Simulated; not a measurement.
# X-ray emission from the valence band of ZrO₂

ZrO₂, tetragonal, space group P4₂/nmc (No. 137), with a = 3.596 Å and c = 5.177 Å. Calculated with the PBE functional (a plane-wave cutoff of 420 eV and 8 × 8 × 6 k-points); the density of states was taken on 12 × 12 × 8 k-points. Each emission line was made from the density of states around the emitting atom, broadened by 0.3 eV (Gaussian, full width), by the core hole's lifetime and by 0.03 eV more for each eV of depth, for the lifetime of the hole that is left in the band, without transition matrix elements; energies count from the valence-band top, not from the core level.

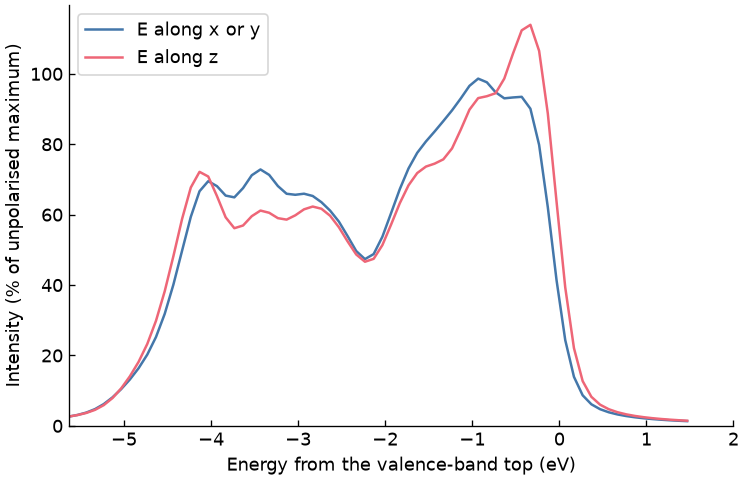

Peaks of over 60 % of a curve's maximum lie at −4.0, −3.4, −2.9, −0.9 and −0.4 eV with E along x or y; −4.1 and −0.3 eV with E along z. The O K line shows p states of O, and light polarised along an axis picks the p orbitals that point along it. The difference between the curves is the anisotropy of these orbitals in the crystal.

Pure ZrO₂ takes this form only at high temperature.

Cost of the run (SCF, bands and DOS, PBE, ZrO2, 6 atoms, k-mesh 8×8×6, cutoff 420 eV, dense mesh 12×12×8): 12 s of wall time on 4 threads of Intel Xeon Platinum 8488C (Sapphire Rapids), shared host.
